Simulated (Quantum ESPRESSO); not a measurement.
## Cu3AsS4 (P-43m): the Cu K absorption edge

Aim: the near-edge shape at the Cu K edge of Cu3AsS4 (P-43m), and what the core hole does to it.

Main program and level: Quantum ESPRESSO 7.5; X-ray absorption near-edge structure, plane-wave PAW PBEsol, one-electron final states by a Lanczos continued fraction.

## Step 1: Set-up

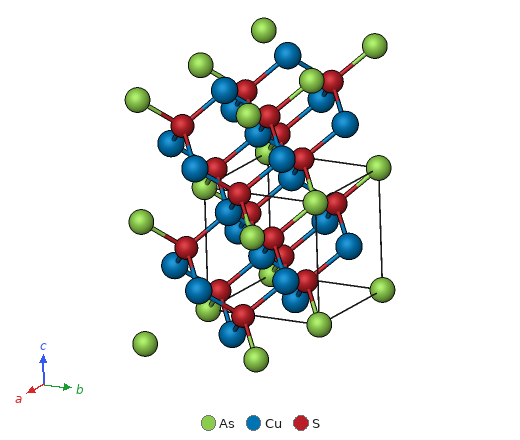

The starting structure, seen slightly off an axis (arsenic green, copper blue, sulfur red). 2×1×2 cells are drawn. Bonds to atoms that aren't drawn are left out. Some periodic images of atoms are drawn too.

Coordinates:

```cif
data_structure
_symmetry_space_group_name_H-M 'P-43m'
_symmetry_Int_Tables_number 215
_cell_length_a 5.2592
_cell_length_b 5.2592
_cell_length_c 5.2592
_cell_angle_alpha 90.000
_cell_angle_beta 90.000
_cell_angle_gamma 90.000
_cell_volume 145.47
loop_
_atom_site_label
_atom_site_type_symbol
_atom_site_symmetry_multiplicity
_atom_site_Wyckoff_symbol
_atom_site_fract_x
_atom_site_fract_y
_atom_site_fract_z
_atom_site_occupancy
As1 As 1 a 0.00000 0.00000 0.00000 1
Cu1 Cu 3 c 0.50000 0.00000 0.50000 1
S1 S 4 e 0.25268 0.25268 0.25268 1
```

## Step 2: The field without a hole

The ground state comes first: it tells whether the system has a gap, which decides how the excited electron is treated.

scf.in

```
&control
   calculation='scf', prefix='x', pseudo_dir='../pp', outdir='tmp', tprnfor=.true.
/
&system
   ibrav=0, nat=8, ntyp=4, nbnd=38
   ecutwfc=60, ecutrho=340
   occupations='smearing', smearing='mv', degauss=0.015
/
&electrons
   conv_thr=8.0e-08, electron_maxstep=120
   mixing_beta=0.5
/
ATOMIC_SPECIES
As 1.0 As.pbesol-n-kjpaw.UPF
Cu3 1.0 Cu.pbesol-dn-kjpaw.UPF
Cu 1.0 Cu.pbesol-dn-kjpaw.UPF
S 1.0 S.pbesol-nl-kjpaw.UPF
CELL_PARAMETERS angstrom
  5.25920823 0.00000000 0.00000000
  0.00000000 5.25920823 0.00000000
  0.00000000 0.00000000 5.25920823
ATOMIC_POSITIONS crystal
As   0.00000000 0.00000000 0.00000000
Cu3  0.50000000 0.00000000 0.50000000
Cu   0.50000000 0.50000000 0.00000000
Cu   0.00000000 0.50000000 0.50000000
S    0.25267768 0.25267768 0.25267768
S    0.74732232 0.25267768 0.74732232
S    0.74732232 0.74732232 0.25267768
S    0.25267768 0.74732232 0.74732232
K_POINTS automatic
5 5 5 0 0 0
```

As.pbesol-n-kjpaw.ld1.in

```
&input
   title='As', zed=33., rel=1, iswitch=3, dft='PBESOL',
   config='[Ar] 4s2 4p3 3d10 4d-1'
/
&inputp
   file_pseudopw='As.pbesol-n-kjpaw.UPF', author='',
   lpaw=.true.,
   pseudotype=3,
   lloc=2,
   which_augfun='PSQ',
   rmatch_augfun_nc=.true.,
   nlcc=.true.,
   new_core_ps=.true.,
   rcore=1.5,
   tm=.true.,
   lgipaw_reconstruction=.true., use_paw_as_gipaw=.true.
/
5
4S  1  0  2.00  0.00  1.60  1.80  0.0
4S  1  0  0.00  0.40  1.60  1.80  0.0
4P  2  1  3.00  0.00  1.60  2.00  0.0
4P  2  1  0.00  0.40  1.60  2.00  0.0
4D  3  2 -2.00  0.50  2.00  2.00  0.0
```

Cu.pbesol-dn-kjpaw.ld1.in

```
&input
   title='Cu', zed=29., rel=1, iswitch=3, dft='PBESOL',
   config='[Ar] 4s1.5 4p0 3d9.5'
/
&inputp
   file_pseudopw='Cu.pbesol-dn-kjpaw.UPF', author='',
   lpaw=.true.,
   pseudotype=3,
   lloc=-1,
   rcloc=1.9,
   which_augfun='PSQ',
   rmatch_augfun_nc=.true.,
   nlcc=.true.,
   new_core_ps=.true.,
   rcore=1.0,
   tm=.true.,
   lgipaw_reconstruction=.true., use_paw_as_gipaw=.true.
/
6
4S  1  0  1.50  0.00  1.30  2.10  0.0
4S  1  0  0.00  6.10  1.30  2.10  0.0
4P  2  1  0.00  0.00  1.30  2.10  0.0
4P  2  1  0.00  6.30  1.30  2.10  0.0
3D  3  2  9.50  0.00  1.30  1.80  0.0
3D  3  2  0.00 -0.20  1.30  1.80  0.0
```

S.pbesol-nl-kjpaw.ld1.in

```
&input
   title='S', zed=16., rel=1, iswitch=3, dft='PBESOL',
   config='[Ne] 3s2 3p4 3d-1'
/
&inputp
   file_pseudopw='S.pbesol-nl-kjpaw.UPF', author='',
   lpaw=.true.,
   pseudotype=3,
   lloc=2,
   which_augfun='PSQ',
   rmatch_augfun_nc=.true.,
   nlcc=.true.,
   new_core_ps=.true.,
   rcore=1.5,
   tm=.true.,
   lgipaw_reconstruction=.true., use_paw_as_gipaw=.true.
/
5
3S  1  0  2.00  0.00  1.50  1.70  0.0
3S  1  0  0.00  6.00  1.50  1.70  0.0
3P  2  1  4.00  0.00  1.50  1.70  0.0
3P  2  1  0.00  3.00  1.50  1.70  0.0
3D  3  2  0.00  1.50  1.60  1.60  0.0
```

Started as:

```
OMP_NUM_THREADS=1 mpirun --oversubscribe --bind-to none -np 4 pw.x -nk 4 -in scf.in > scf.out
```

The program printed:

```text
     [... banner and references ...]
using ibrav=0 with symmetry is DISCOURAGED, use correct ibrav instead

     G-vector sticks info
     --------------------

     Using Slab Decomposition

     bravais-lattice index     =            0
     lattice parameter (alat)  =       9.9385  a.u.
     unit-cell volume          =     981.6523 (a.u.)^3
     number of atoms/cell      =            8
     number of atomic types    =            4
     number of electrons       =        62.00
     number of Kohn-Sham states=           38
     kinetic-energy cutoff     =      60.0000  Ry
     charge density cutoff     =     340.0000  Ry
     scf convergence threshold =      8.0E-08
     mixing beta               =       0.5000
     number of iterations used =            8  plain     mixing
     Exchange-correlation= SLA  PW   PSX  PSC
                           (   1   4  10   8   0   0   0)

     celldm(1)=   9.938463  celldm(2)=   0.000000  celldm(3)=   0.000000
     celldm(4)=   0.000000  celldm(5)=   0.000000  celldm(6)=   0.000000

     crystal axes: (cart. coord. in units of alat)
               a(1) = (   1.000000   0.000000   0.000000 )
               a(2) = (   0.000000   1.000000   0.000000 )
               a(3) = (   0.000000   0.000000   1.000000 )

     reciprocal axes: (cart. coord. in units 2 pi/alat)
               b(1) = (  1.000000  0.000000  0.000000 )
               b(2) = (  0.000000  1.000000  0.000000 )
               b(3) = (  0.000000  0.000000  1.000000 )

     PseudoPot. #1 for As:     Pseudo is Projector augmented-wave + core cor, Zval =  5.0

     PseudoPot. #2 for Cu:     Pseudo is Projector augmented-wave + core cor, Zval = 11.0

     PseudoPot. #3 for Cu:     Pseudo is Projector augmented-wave + core cor, Zval = 11.0

     ../pp/S.pbesol-nl-kjpaw.UPF
     Pseudo is Projector augmented-wave + core cor, Zval =  6.0
     Shape of augmentation charge: PSQ
     Using radial grid of 1151 points,  4 beta functions with:
                l(1) =   0
                l(2) =   0
                l(3) =   1
                l(4) =   1
     Q(r) pseudized with 0 coefficients

     atomic species   valence    mass     pseudopotential
     As                5.00     1.00000     As( 1.00)
     Cu3              11.00     1.00000     Cu( 1.00)
     Cu               11.00     1.00000     Cu( 1.00)
     S                 6.00     1.00000     S ( 1.00)

      8 Sym. Ops. (no inversion) found

   Cartesian axes

     site n.     atom                  positions (alat units)
         1        As     tau(   1) = (   0.0000000   0.0000000   0.0000000  )
         2        Cu3    tau(   2) = (   0.5000000   0.0000000   0.5000000  )
         3        Cu     tau(   3) = (   0.5000000   0.5000000   0.0000000  )
         4        Cu     tau(   4) = (   0.0000000   0.5000000   0.5000000  )
         5        S      tau(   5) = (   0.2526777   0.2526777   0.2526777  )
         6        S      tau(   6) = (   0.7473223   0.2526777   0.7473223  )
         7        S      tau(   7) = (   0.7473223   0.7473223   0.2526777  )
         8        S      tau(   8) = (   0.2526777   0.7473223   0.7473223  )

     number of k points=    18  Marzari-Vanderbilt smearing, width (Ry)=  0.0150
                       cart. coord. in units 2pi/alat
        k(    1) = (   0.0000000   0.0000000   0.0000000), wk =   0.0160000
        k(    2) = (   0.0000000   0.0000000   0.2000000), wk =   0.0640000
        k(    3) = (   0.0000000   0.0000000   0.4000000), wk =   0.0640000
        k(    4) = (   0.0000000   0.2000000   0.2000000), wk =   0.1280000
        k(    5) = (   0.0000000   0.2000000   0.4000000), wk =   0.1280000
[...]
k(   16) = (   0.4000000   0.0000000   0.4000000), wk =   0.0640000
        k(   17) = (  -0.2000000   0.4000000   0.2000000), wk =   0.1280000
        k(   18) = (   0.4000000   0.2000000   0.4000000), wk =   0.1280000

     Dense  grid:   103959 G-vectors     FFT dimensions: (  60,  60,  60)

     Smooth grid:    61565 G-vectors     FFT dimensions: (  50,  50,  50)

     Initial potential from superposition of free atoms

     starting charge      61.9990, renormalised to      62.0000
     Starting wfcs are   47 randomized atomic wfcs
     Checking if some PAW data can be deallocated...

     per-process dynamical memory:   106.4 Mb

     Self-consistent Calculation

     iteration #  1     ecut=    60.00 Ry     beta= 0.50
     Davidson diagonalization with overlap
     ethr =  1.00E-02,  avg # of iterations =  4.5

     Threshold (ethr) on eigenvalues was too large:
     Diagonalizing with lowered threshold

     Davidson diagonalization with overlap
     ethr =  3.84E-04,  avg # of iterations =  4.1

     total energy              =   -1064.06226411 Ry
     estimated scf accuracy    <       0.24046511 Ry

     iteration #  2     ecut=    60.00 Ry     beta= 0.50
     Davidson diagonalization with overlap
     ethr =  3.88E-04,  avg # of iterations =  4.7

     total energy              =   -1064.11390324 Ry
     estimated scf accuracy    <       0.07124014 Ry

     iteration #  3     ecut=    60.00 Ry     beta= 0.50
     Davidson diagonalization with overlap
     ethr =  1.15E-04,  avg # of iterations =  3.1

     total energy              =   -1064.12593185 Ry
     estimated scf accuracy    <       0.00849227 Ry

     iteration #  4     ecut=    60.00 Ry     beta= 0.50
     Davidson diagonalization with overlap
     ethr =  1.37E-05,  avg # of iterations =  6.2

     total energy              =   -1064.12558375 Ry
     estimated scf accuracy    <       0.01561886 Ry

     iteration #  5     ecut=    60.00 Ry     beta= 0.50
[...]
total energy              =   -1064.12792881 Ry
     estimated scf accuracy    <       0.00039288 Ry

[...]
total energy              =   -1064.12796973 Ry
[...]
total energy              =   -1064.12797715 Ry
[...]
total energy              =   -1064.12798113 Ry
[...]
iteration #  9     ecut=    60.00 Ry     beta= 0.50
     Davidson diagonalization with overlap
     ethr =  1.43E-09,  avg # of iterations =  4.9

     total energy              =   -1064.12798170 Ry
     estimated scf accuracy    <       0.00000169 Ry

     iteration # 10     ecut=    60.00 Ry     beta= 0.50
     Davidson diagonalization with overlap
     ethr =  1.43E-09,  avg # of iterations =  1.8

     total energy              =   -1064.12798168 Ry
     estimated scf accuracy    <       0.00000031 Ry

     iteration # 11     ecut=    60.00 Ry     beta= 0.50
     Davidson diagonalization with overlap
     ethr =  4.92E-10,  avg # of iterations =  2.0

     End of self-consistent calculation

          k = 0.0000 0.0000 0.0000 (  7809 PWs)   bands (ev):

    -8.3392  -5.9716  -5.9716  -5.9716  -3.5636   1.3485   1.3485   1.9378
     1.9378   1.9378   3.1280   3.1280   3.1280   3.3765   3.3765   3.3765
     3.7588   4.8606   4.8607   5.0305   5.0306   5.0306   5.1352   5.1353
     5.1431   5.6283   5.6283   5.6284   7.1123   7.4808   7.4809   7.4809
     8.7472   8.7472   8.7472  10.2328  11.1407  11.1407

     [... bands of 17 further k-points ...]

     the Fermi energy is     7.3265 ev

!    total energy              =   -1064.12798173 Ry
     total all-electron energy =    -17629.346976 Ry
     estimated scf accuracy    <       0.00000001 Ry
     smearing contrib. (-TS)   =       0.00208314 Ry
     internal energy E=F+TS    =   -1064.13006487 Ry

     The total energy is F=E-TS. E is the sum of the following terms:
     one-electron contribution =    -179.27645295 Ry
     hartree contribution      =     149.65404116 Ry
     xc contribution           =    -164.02755199 Ry
     ewald contribution        =    -275.32834150 Ry
     one-center paw contrib.   =    -595.15175960 Ry

     convergence has been achieved in  11 iterations

     Forces acting on atoms (cartesian axes, Ry/au):

     atom    1 type  1   force =     0.00000000    0.00000000    0.00000000
     atom    2 type  2   force =     0.00000000    0.00000000    0.00000000
     atom    3 type  3   force =     0.00000000    0.00000000    0.00000000
     atom    4 type  3   force =     0.00000000    0.00000000    0.00000000
     atom    5 type  4   force =     0.00621261    0.00621675    0.00621261
     atom    6 type  4   force =    -0.00621261    0.00621675   -0.00621261
     atom    7 type  4   force =    -0.00621261   -0.00621675    0.00621261
     atom    8 type  4   force =     0.00621261   -0.00621675   -0.00621261

     Total force =     0.021526     Total SCF correction =     0.000209

     XML data file, charge density, pseudopotentials, collected wavefunctions

=------------------------------------------------------------------------------=
   JOB DONE.
=------------------------------------------------------------------------------=
```

Run time: 45 s. Hardware: 4 MPI ranks of Arm Neoverse V1, shared host; peak memory 0.24 GiB.

Absorbing atoms carry a label of their own (element plus a letter or digit), as the spectrum program needs them as separate species.

The mesh shows no gap, so the system is treated as a metal and the core electron is put at the Fermi level (neutral cell).

## Step 3: Spectrum without a core hole, Cu atom 2

This cheap baseline ignores the attraction of the hole: it shows the absorber's empty states as they are in the ground state.

The absorber has 4 S at 2.27 Å (tetrahedral, site symmetry -42m).

xspectra.in

```
&input_xspectra
   calculation='xanes_dipole', edge='K'
   prefix='x', outdir='tmp', xiabs=2, xe0=7.3265
   xonly_plot=.false., x_save_file='xanes.sav'
   xniter=3000, xcheck_conv=20, xerror=0.005
   xcoordcrys=.false., xepsilon(1)=1, xepsilon(2)=0, xepsilon(3)=0
/
&plot
   xnepoint=413, xemin=-10, xemax=45, terminator=.true., cut_occ_states=.true.
   xgamma=0.4
/
&pseudos
   filecore='../Cu.wfc'
/
&cut_occ
   cut_desmooth=0.1, cut_stepl=0.05, cut_stepu=0.05, cut_ierror=1e-5
/
5 5 5 0 0 0
```

Started as:

```
OMP_NUM_THREADS=1 mpirun --oversubscribe --bind-to none -np 4 xspectra.x -nk 4 -in xspectra.in > xspectra.out
```

The program printed:

```text
     [... banner and references ...]
Reading input_file

     calculation: xanes_dipole

     xepsilon  [cartesian coordinates]:   1.000000   0.000000   0.000000

     xonly_plot: FALSE
        => complete calculation: Lanczos + spectrum plot

     filecore (core-wavefunction file): ../Cu.wfc

     main plot parameters:
        cut_occ_states: TRUE
        gamma_mode:  constant
        -> using xgamma [eV]:  0.40
        xemin [eV]: -10.00
        xemax [eV]:  45.00
        xnepoint:  413
        xe0 [eV]:   7.326500 (energy zero read in input file)

[...]
Results of STEP 1 successfully written in x_save_file
     x_save_file name:
     ->  xanes.sav
     x_save_file version:  2

     ... End STEP 1 ...

     ... Begin STEP 2 ...

     The spectrum is calculated using the following parameters:
        xe0 [eV]:    7.3265
        the occupied states are elimintate from the spectrum
        xemin [eV]: -10.00
        xemax [eV]:  45.00
        xnepoint:  413
        constant broadening parameter [eV]:    0.400
        Core level energy [eV]:  -8979.
         (from electron binding energy of neutral atoms in X-ray data booklet)

     Cross-section successfully written in xanes.dat

     ... End STEP 2 ...

                                END JOB XSpectra
```

Wall time 3.7 min (4 MPI ranks); peak memory 0.18 GiB.

The core hole lives too briefly for so narrow a line (tabulated full width 1.6 eV). The run keeps xgamma small, and the tables are broadened afterwards: Lorentzian half width 0.78 eV up to 4 eV, rising linearly to 1.75 eV at 25 eV (not a setting of the program: the run's 0.4 eV curve was folded afterwards with a further Lorentzian).

The Cu K spectrum, Cu atom 2, no core hole (energy from the energy zero of the input (xe0, at the border of filled and empty states); intensity scaled to a mean of 1 over the first 20 eV; folded afterwards to Lorentzian half width 0.78 eV up to 4 eV, rising linearly to 1.75 eV at 25 eV; the points at xe0, where the cut of filled states can leave a spike, are interpolated):

```
E (eV)  intensity
  -2.0       0.07
  -0.5       0.11
   1.0       0.18
   2.5       0.31
   4.0       0.51
   5.5       0.90
   7.0       1.14
   8.5       1.19
  10.0       1.08
  11.5       1.16
  13.0       1.21
  14.5       1.29
  16.0       1.34
  17.5       1.35
  19.0       1.44
  20.5       1.48
  22.0       1.47
  23.5       1.39
  25.0       1.38
  26.5       1.37
  28.0       1.42
  29.5       1.52
  31.0       1.68
```

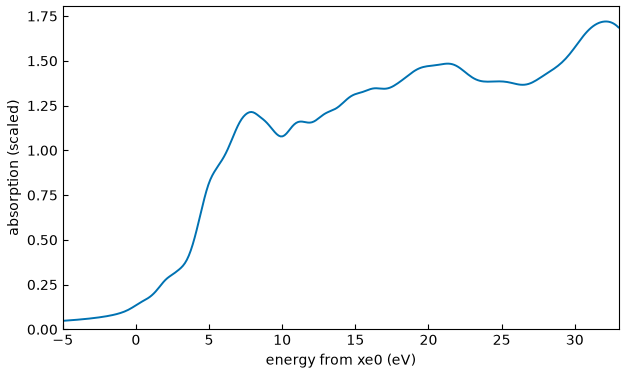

The Cu K edge, Cu atom 2, no core hole: main maxima at 7.9 and 21.4 eV.

Main maxima below 30 eV (height): 7.9 eV (1.21) and 21.4 eV (1.48). A K edge sees empty p states on the absorber.

## Step 4: Reference energy of the supercell

The photon energy needs a difference of total energies, so the cell and mesh of the coming hole run are first run without a hole.

scf.in

```
&control
   calculation='scf', prefix='x', pseudo_dir='../pp', outdir='tmp', tprnfor=.true.
/
&system
   ibrav=0, nat=16, ntyp=3, nbnd=76
   ecutwfc=60, ecutrho=340
   occupations='smearing', smearing='mv', degauss=0.015
/
&electrons
   conv_thr=1.6e-07, electron_maxstep=120
   mixing_beta=0.5
/
ATOMIC_SPECIES
As 1.0 As.pbesol-n-kjpaw.UPF
Cu 1.0 Cu.pbesol-dn-kjpaw.UPF
S 1.0 S.pbesol-nl-kjpaw.UPF
CELL_PARAMETERS angstrom
  5.25920823 0.00000000 5.25920823
  0.00000000 5.25920823 5.25920823
  -5.25920823 0.00000000 5.25920823
ATOMIC_POSITIONS crystal
As   0.00000000 0.00000000 0.00000000
As   0.50000000 0.00000000 0.50000000
Cu   0.50000000 0.00000000 0.00000000
Cu   0.00000000 0.00000000 0.50000000
Cu   0.00000000 0.50000000 0.50000000
Cu   0.50000000 0.50000000 0.00000000
Cu   0.00000000 0.50000000 0.00000000
Cu   0.50000000 0.50000000 0.50000000
S    0.12633884 0.25267768 0.87366116
S    0.62633884 0.25267768 0.37366116
S    0.62098348 0.25267768 0.87366116
S    0.12098348 0.25267768 0.37366116
S    0.12633884 0.74732232 0.37901652
S    0.62633884 0.74732232 0.87901652
S    0.12633884 0.74732232 0.87366116
S    0.62633884 0.74732232 0.37366116
K_POINTS automatic
5 5 5 0 0 0
```

Started as:

```
OMP_NUM_THREADS=1 mpirun --oversubscribe --bind-to none -np 4 pw.x -nk 4 -in scf.in > scf.out
```

The program printed:

```text
     [... banner and references ...]
[banner, memory and clock lines left out]
Found identity + ( -0.5000  0.0000 -0.5000) symmetry
     This is a supercell, fractional translations are disabled
     using ibrav=0 with symmetry is DISCOURAGED, use correct ibrav instead

     G-vector sticks info

     bravais-lattice index     =            0
     lattice parameter (alat)  =      14.0551  a.u.
     unit-cell volume          =    1963.3047 (a.u.)^3
[...]
atom    1 type  1   force =    -0.00000000    0.00000000    0.00000000
     atom    2 type  1   force =    -0.00000000   -0.00000000   -0.00000000
     atom    3 type  2   force =     0.00000000   -0.00004951    0.00000000
[...]
atom   15 type  3   force =     0.00699502   -0.00699502   -0.00699502
     atom   16 type  3   force =     0.00699776   -0.00699776   -0.00699776

     Total force =     0.034275     Total SCF correction =     0.000281

     XML data file, charge density, pseudopotentials, collected wavefunctions
[key lines of the parts left out:]
!    total energy              =   -2128.25583787 Ry
the Fermi energy is     7.3194 ev
convergence has been achieved in  10 iterations
```

The job ended after 2.4 min (4 MPI ranks; peak memory 0.48 GiB).

Reference energy: -479718.968 eV with the cores included.

[end of part 1 of 3]

[Banner, clock and machine lines of the logs are left out without a mark of their own.]

[Logs are printed without paths, hosts, clocks, repeated set-up lines and the standing remarks that a program may print on its own settings, such as how far it seeks lower states.]

[Hosts, paths, dates, database ids (printed as entryN), source tags and the programs' standing remarks are cut or masked in the printed files.]

[Lists of maxima count a maximum above −3 eV only where it reaches 4 % of the highest in the window and stands out from its surroundings by 2 % of it (1.5 % where it reaches 55 %); shoulders and weaker maxima are passed over, and of the rest the first, up to two pre-edge ones and the few strongest are named.]
